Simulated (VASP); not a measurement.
# Which magnetic order does ZnCr2S4 (Kalininite) take?, part 2 of 3

Is ZnCr2S4 (Kalininite) a ferromagnet or an antiferromagnet at this level? The start is a cell from a database of measured crystal structures.

VASP 6.6.1, plane waves and PAW; the level of theory is named at each step.

Still holding for the runs below: The magnetic state follows from one typed start and may not be the lowest.

So far: Set-up; Magnetic order, start order ferro.

## 2. Magnetic order, start order ferro (continued)

Level of this step: PBE, DFT+U (Cr d 3.5 eV), spin-polarised, from parallel moments; plane waves and PAW (Zn, Cr_pv, S) (VASP).

Force by atom:

| atom | x (eV/Å) | y (eV/Å) | z (eV/Å) | size |
| --- | --- | --- | --- | --- |
| Zn1 | 0.000 | 0.000 | 0.000 | 0.000 |
| Zn2 | 0.000 | 0.000 | 0.000 | 0.000 |
| Cr3 | 0.000 | 0.000 | 0.000 | 0.000 |
| Cr4 | 0.000 | 0.000 | 0.000 | 0.000 |
| Cr5 | 0.000 | 0.000 | 0.000 | 0.000 |
| Cr6 | 0.000 | 0.000 | 0.000 | 0.000 |
| S7 | -0.068 | -0.068 | -0.068 | 0.118 |
| S8 | 0.068 | -0.068 | -0.068 | 0.118 |
| S9 | 0.068 | 0.068 | -0.068 | 0.118 |
| S10 | -0.068 | 0.068 | -0.068 | 0.118 |
| S11 | -0.068 | 0.068 | 0.068 | 0.118 |
| S12 | 0.068 | 0.068 | 0.068 | 0.118 |
| S13 | 0.068 | -0.068 | 0.068 | 0.118 |
| S14 | -0.068 | -0.068 | 0.068 | 0.118 |

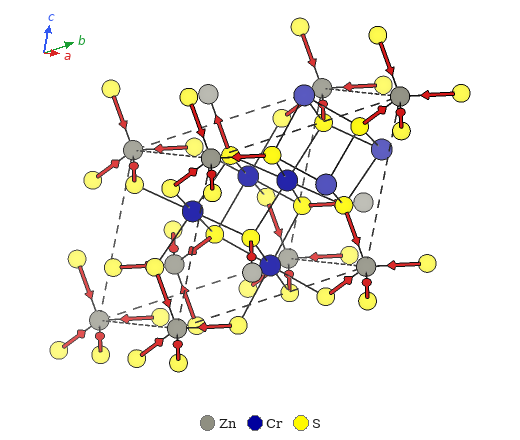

Force as arrows, the longest 0.118 eV/Å. Some periodic images of atoms are drawn too.

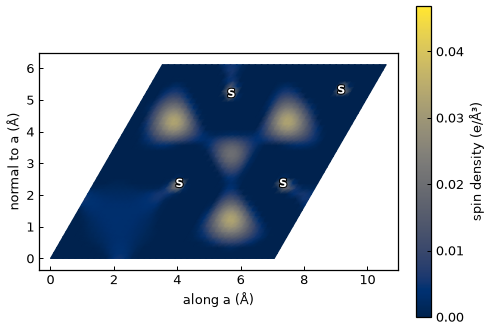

Spin density in the ac plane at fractional y = 0.384, with atoms of S within 0.2 Å of it.

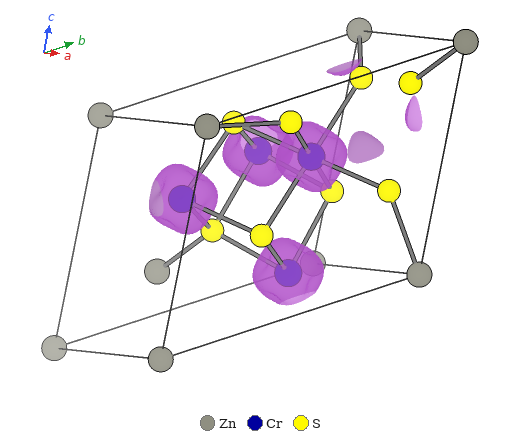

Surface of spin density = 0.24 e/Å³, which holds about 70 % of the integral of its size. Bonds to atoms that aren't drawn are left out.

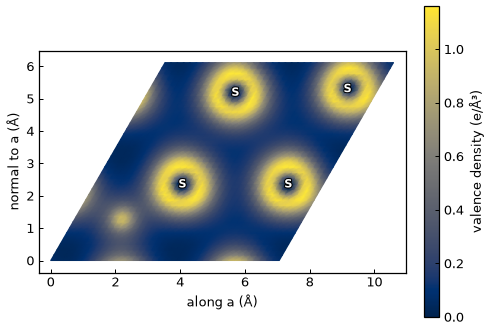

Valence density in the ac plane at fractional y = 0.384, with atoms of S within 0.2 Å of it. It is the smooth field of the valence electrons, not physical close to the nuclei.

The largest moment at the end is 3.11 μB, and the moments of the cell sum to 12.00 μB.

## 3. Magnetic order, start order antiferro

This step: PBE, DFT+U (Cr d 3.5 eV), spin-polarised, from moments of both signs; plane waves and PAW (Zn, Cr_pv, S) (VASP 6.6.1).

The input, INCAR:

```
SYSTEM = ZnCr2S4
PREC = Normal
ENCUT = 350
EDIFF = 1E-06
NELM = 150
ISMEAR = -1
SIGMA = 0.1
LREAL = .FALSE.
ALGO = Normal
GGA = PE
NBANDS = 77
ISPIN = 2
MAGMOM = 0 0 3 3 -3 -3 0 0 0 0 0 0 0 0
LDAU = .TRUE.
LDAUTYPE = 2
LDAUL = -1 2 -1
LDAUU = 0 3.5 0
LDAUJ = 0 0 0
LDAUPRINT = 1
LASPH = .TRUE.
LMAXMIX = 4
LORBIT = 11
LWAVE = .FALSE.
LCHARG = .TRUE.
KPAR = 4
AMIX = 0.2
BMIX = 1E-04
AMIX_MAG = 0.8
BMIX_MAG = 1E-04
```

The input, POSCAR:

```
ZnCr2S4
1.0
    0.0000000000      4.9930000000      4.9930000000
    4.9930000000      0.0000000000      4.9930000000
    4.9930000000      4.9930000000      0.0000000000
Zn Cr S
2 4 8
Direct
    0.0000000000      0.0000000000      0.0000000000
    0.2500000000      0.2500000000      0.2500000000
    0.6250000000      0.6250000000      0.6250000000
    0.1250000000      0.6250000000      0.6250000000
    0.6250000000      0.6250000000      0.1250000000
    0.6250000000      0.1250000000      0.6250000000
    0.3842000000      0.3842000000      0.3842000000
    0.4026000000      0.8658000000      0.8658000000
    0.3842000000      0.3842000000      0.8474000000
    0.8658000000      0.4026000000      0.8658000000
    0.8474000000      0.3842000000      0.3842000000
    0.8658000000      0.8658000000      0.8658000000
    0.3842000000      0.8474000000      0.3842000000
    0.8658000000      0.8658000000      0.4026000000
```

The input, KPOINTS:

```
Automatic mesh
0
Gamma
4 4 4
0 0 0
```

PAW data sets: Zn, Cr_pv and S (PBE family, release 64).

Command:

```
$ mpirun -np 4 vasp_std
```

Output:

```text
[... set-up lines as in an earlier step ...]
 entering main loop
       N       E                     dE             d eps       ncg     rms          rms(c)
DAV:   1     0.112381626882E+04    0.11238E+04   -0.47716E+04  4316   0.127E+03
DAV:   2     0.809140366718E+02   -0.10429E+04   -0.99651E+03  4020   0.395E+02
DAV:   3    -0.696125155316E+02   -0.15053E+03   -0.14335E+03  4804   0.145E+02
DAV:   4    -0.788824747985E+02   -0.92700E+01   -0.91806E+01  4784   0.352E+01
DAV:   5    -0.791165858529E+02   -0.23411E+00   -0.23369E+00  4896   0.594E+00    0.309E+01
DAV:   6    -0.746259586553E+02    0.44906E+01   -0.35336E+01  5422   0.362E+01    0.195E+01
DAV:   7    -0.750944083035E+02   -0.46845E+00   -0.49171E+00  5684   0.174E+01    0.154E+01
DAV:   8    -0.751906026505E+02   -0.96194E-01   -0.25018E+00  5415   0.844E+00    0.102E+01
DAV:   9    -0.753531871455E+02   -0.16258E+00   -0.12670E+00  5219   0.886E+00    0.327E+00
DAV:  10    -0.753670470924E+02   -0.13860E-01   -0.53004E-02  5072   0.261E+00    0.152E+00
DAV:  11    -0.753625102846E+02    0.45368E-02   -0.34073E-02  5161   0.187E+00    0.665E-01
DAV:  12    -0.753623216759E+02    0.18861E-03   -0.12329E-02  4760   0.542E-01    0.480E-01
DAV:  13    -0.753625951564E+02   -0.27348E-03   -0.22907E-03  5569   0.223E-01    0.212E-01
DAV:  14    -0.753627549349E+02   -0.15978E-03   -0.31459E-04  5856   0.905E-02    0.166E-01
DAV:  15    -0.753628722152E+02   -0.11728E-03   -0.15784E-04  5371   0.842E-02    0.552E-02
DAV:  16    -0.753628930744E+02   -0.20859E-04   -0.50097E-05  4680   0.314E-02    0.201E-02
DAV:  17    -0.753628945253E+02   -0.14508E-05   -0.74926E-06  4795   0.102E-02    0.163E-02
DAV:  18    -0.753628943791E+02    0.14622E-06   -0.31587E-07  2811   0.375E-03
   1 F= -.75362894E+02 E0= -.75362613E+02  d E =-.563157E-03  mag=     0.0000
```

The job ended after 86 s (4 MPI ranks of AMD EPYC 7R43, shared host; peak memory 1.2 GiB).

Parts of OUTCAR (step 3):

```text
 Found     13 irreducible k-points:

   k-points           NKPTS =     13   k-points in BZ     NKDIM =     13   number of bands    NBANDS=     77

   NELECT =     120.0000    total number of electrons

atom =   3  type =  2  l = 2

 onsite density matrix

spin component  1

  0.9142 -0.0030 -0.0043 -0.0037 -0.0019
 -0.0030  0.9134  0.0058 -0.0030 -0.0101
 -0.0043  0.0058  0.3791  0.0038 -0.0081
 -0.0037 -0.0030  0.0038  0.9142  0.0028
 -0.0019 -0.0101 -0.0081  0.0028  0.3885

spin component  2

  0.0303 -0.0006  0.0021 -0.0002 -0.0004
 -0.0006  0.0337 -0.0002 -0.0006  0.0004
  0.0021 -0.0002  0.2175 -0.0007  0.0041
 -0.0002 -0.0006 -0.0007  0.0303 -0.0020
 -0.0004  0.0004  0.0041 -0.0020  0.2128

 occupancies and eigenvectors

  o =  0.0299  v =  0.0000  0.0000  0.0000  0.0000  0.0000  0.6880  0.2310 -0.0050  0.6880  0.0087      0.0000  0.0000  0.0000  0.0000  0.0000  0.0000  0.0000  0.0000  0.0000  0.0000
  o =  0.0305  v =  0.0000  0.0000  0.0000  0.0000  0.0000  0.7071  0.0000 -0.0105 -0.7071 -0.0061      0.0000  0.0000  0.0000  0.0000  0.0000  0.0000  0.0000  0.0000  0.0000  0.0000
  o =  0.0339  v =  0.0000  0.0000  0.0000  0.0000  0.0000  0.1633 -0.9730 -0.0025  0.1633  0.0044      0.0000  0.0000  0.0000  0.0000  0.0000  0.0000  0.0000  0.0000  0.0000  0.0000
  o =  0.2105  v =  0.0000  0.0000  0.0000  0.0000  0.0000 -0.0077  0.0026 -0.5000 -0.0077  0.8660      0.0000  0.0000  0.0000  0.0000  0.0000  0.0000  0.0000  0.0000  0.0000  0.0000
  o =  0.2199  v =  0.0000  0.0000  0.0000  0.0000  0.0000  0.0086  0.0000  0.8660 -0.0086  0.5000      0.0000  0.0000  0.0000  0.0000  0.0000  0.0000  0.0000  0.0000  0.0000  0.0000
  o =  0.3744  v = -0.0086  0.0000 -0.8660  0.0086 -0.5000  0.0000  0.0000  0.0000  0.0000  0.0000      0.0000  0.0000  0.0000  0.0000  0.0000  0.0000  0.0000  0.0000  0.0000  0.0000
  o =  0.3929  v =  0.0009 -0.0223  0.4999  0.0009 -0.8658  0.0000  0.0000  0.0000  0.0000  0.0000      0.0000  0.0000  0.0000  0.0000  0.0000  0.0000  0.0000  0.0000  0.0000  0.0000
  o =  0.9075  v = -0.5803 -0.5713 -0.0059 -0.5803  0.0102  0.0000  0.0000  0.0000  0.0000  0.0000      0.0000  0.0000  0.0000  0.0000  0.0000  0.0000  0.0000  0.0000  0.0000  0.0000
  o =  0.9167  v = -0.4041  0.8204  0.0095 -0.4041 -0.0165  0.0000  0.0000  0.0000  0.0000  0.0000      0.0000  0.0000  0.0000  0.0000  0.0000  0.0000  0.0000  0.0000  0.0000  0.0000
  o =  0.9179  v =  0.7071  0.0000 -0.0105 -0.7071 -0.0061  0.0000  0.0000  0.0000  0.0000  0.0000      0.0000  0.0000  0.0000  0.0000  0.0000  0.0000  0.0000  0.0000  0.0000  0.0000

atom =   4  type =  2  l = 2

 onsite density matrix

spin component  1

  0.9142  0.0030  0.0043 -0.0037  0.0019
  0.0030  0.9134  0.0058  0.0030 -0.0101
  0.0043  0.0058  0.3791 -0.0038 -0.0081
 -0.0037  0.0030 -0.0038  0.9142 -0.0028
  0.0019 -0.0101 -0.0081 -0.0028  0.3885

spin component  2

  0.0303  0.0006 -0.0021 -0.0002  0.0004
  0.0006  0.0337 -0.0002  0.0006  0.0004
 -0.0021 -0.0002  0.2175  0.0007  0.0041
 -0.0002  0.0006  0.0007  0.0303  0.0020
  0.0004  0.0004  0.0041  0.0020  0.2128

 occupancies and eigenvectors

  o =  0.0299  v =  0.0000  0.0000  0.0000  0.0000  0.0000 -0.6880  0.2310 -0.0050 -0.6880  0.0087      0.0000  0.0000  0.0000  0.0000  0.0000  0.0000  0.0000  0.0000  0.0000  0.0000
  o =  0.0305  v =  0.0000  0.0000  0.0000  0.0000  0.0000 -0.7071 -0.0000 -0.0105  0.7071 -0.0061      0.0000  0.0000  0.0000  0.0000  0.0000  0.0000  0.0000  0.0000  0.0000  0.0000
  o =  0.0339  v =  0.0000  0.0000  0.0000  0.0000  0.0000 -0.1633 -0.9730 -0.0025 -0.1633  0.0044      0.0000  0.0000  0.0000  0.0000  0.0000  0.0000  0.0000  0.0000  0.0000  0.0000
  o =  0.2105  v =  0.0000  0.0000  0.0000  0.0000  0.0000  0.0077  0.0026 -0.5000  0.0077  0.8660      0.0000  0.0000  0.0000  0.0000  0.0000  0.0000  0.0000  0.0000  0.0000  0.0000
  o =  0.2199  v =  0.0000  0.0000  0.0000  0.0000  0.0000 -0.0086  0.0000  0.8660  0.0086  0.5000      0.0000  0.0000  0.0000  0.0000  0.0000  0.0000  0.0000  0.0000  0.0000  0.0000
  o =  0.3744  v = -0.0086 -0.0000  0.8660  0.0086  0.5000  0.0000  0.0000  0.0000  0.0000  0.0000      0.0000  0.0000  0.0000  0.0000  0.0000  0.0000  0.0000  0.0000  0.0000  0.0000
  o =  0.3929  v =  0.0009  0.0223 -0.4999  0.0009  0.8658  0.0000  0.0000  0.0000  0.0000  0.0000      0.0000  0.0000  0.0000  0.0000  0.0000  0.0000  0.0000  0.0000  0.0000  0.0000
  o =  0.9075  v = -0.5803  0.5713  0.0059 -0.5803 -0.0102  0.0000  0.0000  0.0000  0.0000  0.0000      0.0000  0.0000  0.0000  0.0000  0.0000  0.0000  0.0000  0.0000  0.0000  0.0000
  o =  0.9167  v =  0.4041  0.8204  0.0095  0.4041 -0.0165  0.0000  0.0000  0.0000  0.0000  0.0000      0.0000  0.0000  0.0000  0.0000  0.0000  0.0000  0.0000  0.0000  0.0000  0.0000
  o =  0.9179  v =  0.7071 -0.0000  0.0105 -0.7071  0.0061  0.0000  0.0000  0.0000  0.0000  0.0000      0.0000  0.0000  0.0000  0.0000  0.0000  0.0000  0.0000  0.0000  0.0000  0.0000

atom =   5  type =  2  l = 2

 onsite density matrix

spin component  1

  0.0303  0.0006  0.0021  0.0002 -0.0004
  0.0006  0.0337  0.0002 -0.0006 -0.0004
  0.0021  0.0002  0.2175  0.0007  0.0041
  0.0002 -0.0006  0.0007  0.0303  0.0020
 -0.0004 -0.0004  0.0041  0.0020  0.2128

spin component  2

  0.9142  0.0030 -0.0043  0.0037 -0.0019
  0.0030  0.9134 -0.0058 -0.0030  0.0101
 -0.0043 -0.0058  0.3791 -0.0038 -0.0081
[...]
o =  0.3744  v =  0.0000  0.0000  0.0000  0.0000  0.0000 -0.0086  0.0000  0.8660 -0.0086  0.5000      0.0000  0.0000  0.0000  0.0000  0.0000  0.0000  0.0000  0.0000  0.0000  0.0000
  o =  0.3929  v =  0.0000  0.0000  0.0000  0.0000  0.0000  0.0009 -0.0223 -0.4999 -0.0009  0.8658      0.0000  0.0000  0.0000  0.0000  0.0000  0.0000  0.0000  0.0000  0.0000  0.0000
  o =  0.9075  v =  0.0000  0.0000  0.0000  0.0000  0.0000 -0.5803 -0.5713  0.0059  0.5803 -0.0102      0.0000  0.0000  0.0000  0.0000  0.0000  0.0000  0.0000  0.0000  0.0000  0.0000
  o =  0.9167  v =  0.0000  0.0000  0.0000  0.0000  0.0000  0.4041 -0.8204  0.0095 -0.4041 -0.0165      0.0000  0.0000  0.0000  0.0000  0.0000  0.0000  0.0000  0.0000  0.0000  0.0000
  o =  0.9179  v =  0.0000  0.0000  0.0000  0.0000  0.0000  0.7071  0.0000  0.0105  0.7071  0.0061      0.0000  0.0000  0.0000  0.0000  0.0000  0.0000  0.0000  0.0000  0.0000  0.0000

 E-fermi :   5.4462

 spin component 1
 k-point     1 :       0.0000    0.0000    0.0000
  band No.  band energies     occupation
    ...
     56       3.3180      1.00000
     57       3.4953      1.00000
     58       4.7679      0.99887
     59       4.7698      0.99885
     60       4.7721      0.99882
     61       6.6697      0.00000
     62       6.9082      0.00000
     63       7.0720      0.00000
     64       7.1788      0.00000
     65       7.4109      0.00000
    ...

 k-point     2 :       0.2500    0.0000    0.0000
  band No.  band energies     occupation
    ...
     56       3.4609      1.00000
     57       3.4613      1.00000
     58       3.8732      1.00000
     59       4.6517      0.99965
     60       4.6846      0.99951
     61       6.7800      0.00000
     62       6.8767      0.00000
     63       7.0777      0.00000
     64       7.1362      0.00000
     65       7.1919      0.00000
    ...

 k-point     3 :       0.5000    0.0000    0.0000
  band No.  band energies     occupation
    ...
     56       3.5801      1.00000
     57       3.6174      1.00000
     58       3.8938      1.00000
     59       4.4009      0.99997
     60       4.4090      0.99997
     61       6.6900      0.00000
     62       6.8028      0.00000
     63       6.9244      0.00000
     64       6.9753      0.00000
     65       7.4451      0.00000
    ...

 k-point     4 :       0.2500    0.2500    0.0000
  band No.  band energies     occupation
    ...
     56       3.4175      1.00000
     57       3.4398      1.00000
     58       3.8809      1.00000
     59       4.4909      0.99993
     60       4.4975      0.99992
     61       6.5677      0.00001
     62       6.5779      0.00001
     63       7.1885      0.00000
     64       7.3214      0.00000
     65       7.3922      0.00000
    ...

  Total        6.4768513      6.2535884      6.2535884      0.0000000      0.0000000      0.0000000
  in kB       41.6830809     40.2462279     40.2462279      0.0000000      0.0000000      0.0000000
  external PRESSURE =      40.7251789 kB  Pullay stress =       0.0000000 kB

 POSITION                                       TOTAL-FORCE (eV/Angst)
 -----------------------------------------------------------------------------------
      0.00000      0.00000      0.00000        -0.000000     -0.000000     -0.000000
      2.49650      2.49650      2.49650        -0.000000     -0.000000     -0.000000
      6.24125      6.24125      6.24125        -0.000000     -0.000000     -0.000000
      6.24125      3.74475      3.74475        -0.000000     -0.000000     -0.000000
      3.74475      3.74475      6.24125        -0.000000     -0.000000     -0.000000
      3.74475      6.24125      3.74475        -0.000000     -0.000000     -0.000000
      3.83662      3.83662      3.83662        -0.142077     -0.111533     -0.111533
      8.64588      6.33312      6.33312         0.142077     -0.111533     -0.111533
      6.14938      6.14938      3.83662         0.142077      0.111533     -0.111533
      6.33312      8.64588      6.33312        -0.142077      0.111533     -0.111533
      3.83662      6.14938      6.14938        -0.142077      0.111533      0.111533
      8.64588      8.64588      8.64588         0.142077      0.111533      0.111533
      6.14938      3.83662      6.14938         0.142077     -0.111533      0.111533
      6.33312      6.33312      8.64588        -0.142077     -0.111533      0.111533
 -----------------------------------------------------------------------------------
    total drift:                                0.000000      0.000000      0.000000

  FREE ENERGIE OF THE ION-ELECTRON SYSTEM (eV)
  ---------------------------------------------------
  free  energy   TOTEN  =       -75.3628943791 eV

  energy  without entropy=      -75.3623312221  energy(sigma->0) =      -75.36261280

 total charge
# of ion       s       p       d       tot
------------------------------------------
    1        0.523   0.484   9.791  10.798
    2        0.523   0.484   9.791  10.798
    3        0.289   6.292   4.008  10.589
    4        0.289   6.292   4.008  10.589
    5        0.289   6.292   4.008  10.589
    6        0.289   6.292   4.008  10.589
    7        1.322   2.452   0.000   3.774
    8        1.322   2.452   0.000   3.774
    9        1.322   2.452   0.000   3.774
   10        1.322   2.452   0.000   3.774
   11        1.322   2.452   0.000   3.774
   12        1.322   2.452   0.000   3.774
   13        1.322   2.452   0.000   3.774
   14        1.322   2.452   0.000   3.774
--------------------------------------------------
tot         12.777  45.753  35.615  94.145

 magnetization (x)
# of ion       s       p       d       tot
------------------------------------------
    1        0.000   0.000   0.000   0.000
    2        0.000   0.000   0.000   0.000
    3        0.026   0.031   2.977   3.035
    4        0.026   0.031   2.977   3.035
    5       -0.026  -0.031  -2.977  -3.035
    6       -0.026  -0.031  -2.977  -3.035
    7        0.003   0.030   0.000   0.033
    8        0.003   0.030   0.000   0.033
    9       -0.003  -0.030   0.000  -0.033
   10       -0.003  -0.030   0.000  -0.033
   11        0.003   0.030   0.000   0.033
   12        0.003   0.030   0.000   0.033
   13       -0.003  -0.030   0.000  -0.033
   14       -0.003  -0.030   0.000  -0.033
--------------------------------------------------
tot          0.000   0.000   0.000   0.000

[... 7 parts as in an earlier step ...]

[... 10 further parts left out ...]
```

This step gave:

```
electronic cycles              : 18
free energy (TOTEN)            : -75.3629 eV
energy at zero smearing        : -75.3626 eV
Fermi energy                   : 5.446 eV
gap on the k-mesh              : 1.342 eV
least direct gap on the k-mesh : 1.844 eV
```

Spin moment in the PAW sphere by atom:

```
atom  spin moment in the PAW sphere (μB)
 Zn1                                0.00
 Zn2                                0.00
 Cr3                                3.04
 Cr4                                3.04
 Cr5                               -3.04
 Cr6                               -3.04
  S7                                0.03
  S8                                0.03
  S9                               -0.03
 S10                               -0.03
 S11                                0.03
 S12                                0.03
 S13                               -0.03
 S14                               -0.03
```

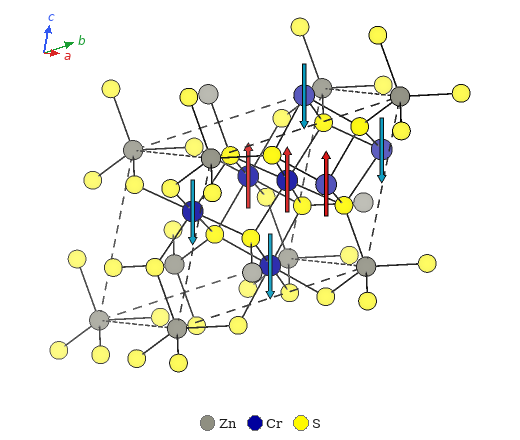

Spin moment in the PAW sphere as arrows, the longest 3.04 μB. Up and down stand for the sign. Arrows give size and sign along the axis of quantisation, drawn up and down the page. The two directions have two colours. Some periodic images of atoms are drawn too.

Force by atom:

```
atom  x (eV/Å)  y (eV/Å)  z (eV/Å)   size
 Zn1     0.000     0.000     0.000  0.000
 Zn2     0.000     0.000     0.000  0.000
 Cr3     0.000     0.000     0.000  0.000
 Cr4     0.000     0.000     0.000  0.000
 Cr5     0.000     0.000     0.000  0.000
 Cr6     0.000     0.000     0.000  0.000
  S7    -0.142    -0.112    -0.112  0.212
  S8     0.142    -0.112    -0.112  0.212
  S9     0.142     0.112    -0.112  0.212
 S10    -0.142     0.112    -0.112  0.212
 S11    -0.142     0.112     0.112  0.212
 S12     0.142     0.112     0.112  0.212
 S13     0.142    -0.112     0.112  0.212
 S14    -0.142    -0.112     0.112  0.212
```

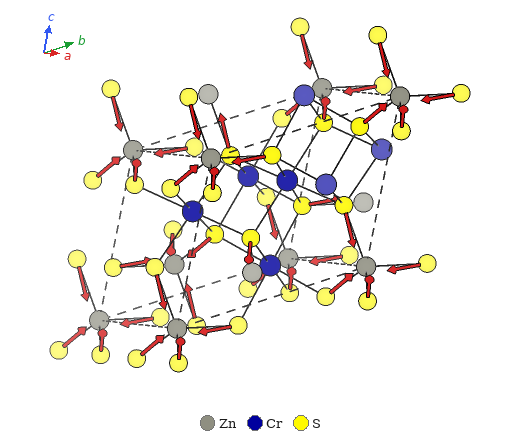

Force as arrows, the longest 0.212 eV/Å. Some periodic images of atoms are drawn too.

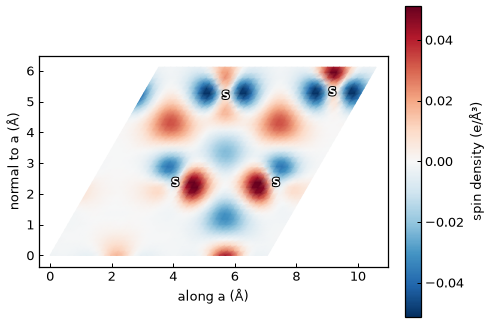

Spin density in the ac plane at fractional y = 0.384, with atoms of S within 0.2 Å of it.

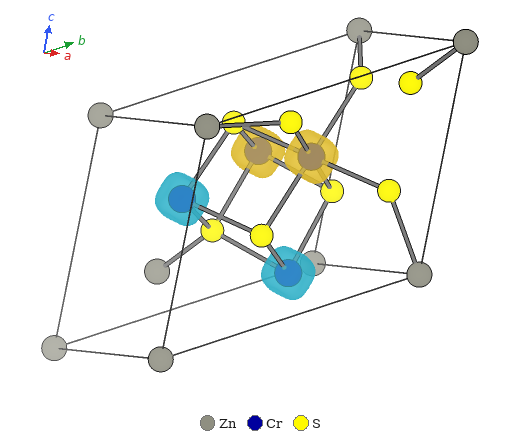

Surfaces of spin density = ±0.77 e/Å³, which hold about 50 % of the integral of its size. The two colours are the two signs. Bonds to atoms that aren't drawn are left out.

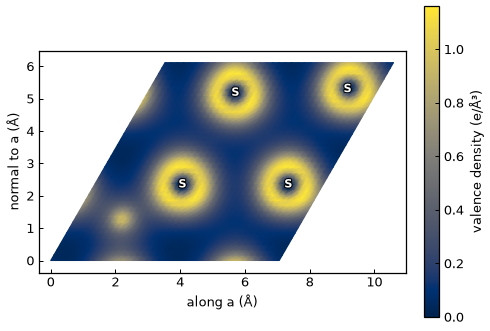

Valence density in the ac plane at fractional y = 0.384, with atoms of S within 0.2 Å of it. It is the smooth field of the valence electrons, not physical close to the nuclei.

The largest moment at the end is 3.04 μB, and the moments of the cell sum to 0.00 μB.

[end of part 2 of 3]

[Lines on the potential files, build, host, timing and source positions are cut from VASP's logs without a mark.]

[Logs are printed without paths, hosts, clocks, repeated set-up lines and the standing remarks that a program may print on its own settings, such as how far it seeks lower states.]

[Hosts, paths, dates, database ids (printed as entryN), source tags and the programs' standing remarks are cut or masked in the printed files.]

[Runs that stopped without an error message from VASP are left out.]

[In band tables of VASP the shares of atoms and orbitals are scaled to a sum of 1 inside the atoms' spheres.]
